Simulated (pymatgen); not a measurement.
# X-ray powder lines of Sr₂SiS₄

Sr₂SiS₄ (space group P2₁/m, No. 11), a = 6.609 Å, b = 6.660 Å, c = 8.262 Å and β = 108.2° (computed by DFT). This is a computed pattern, not a measured one: kinematic X-ray intensities for Cu Kα₁ radiation (1.5406 Å) from 0° to 40°, with the atoms at rest and neutral spherical atoms. Lines under 1 % of the strongest are left out.

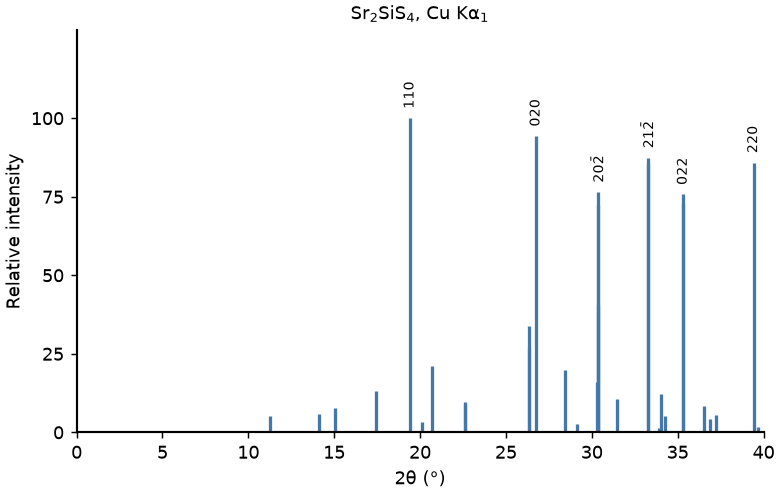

The highest line, (110), stands at 2θ = 19.42° (d = 4.568 Å). The next strongest, (020) at 26.75°, reaches 94 % of it. The first line, (001) at 11.27°, comes from the widest-spaced planes that reflect noticeably, 7.848 Å apart. (212̄) and (112) lie only 0.001° apart near 33.3°, so a laboratory diffractometer would show them as one peak.

The nine strongest lines:

```
2θ (°)  d (Å)   hkl  planes  relative intensity
 19.42  4.568   110       4                 100
 26.75  3.330   020       2                  94
 30.38  2.940  202̄       2                  76
 30.38  2.940   102       2                  72
 33.28  2.690  212̄       4                  87
 33.28  2.689   112       4                  86
 35.32  2.539  122̄       4                  73
 35.32  2.539   022       4                  76
 39.42  2.284   220       4                  86
```

Cost of the run (pymatgen, X-ray powder pattern, Sr2SiS4): 2.3 s of wall time on 1 thread of AMD EPYC 7R43 (Zen 3), shared host.
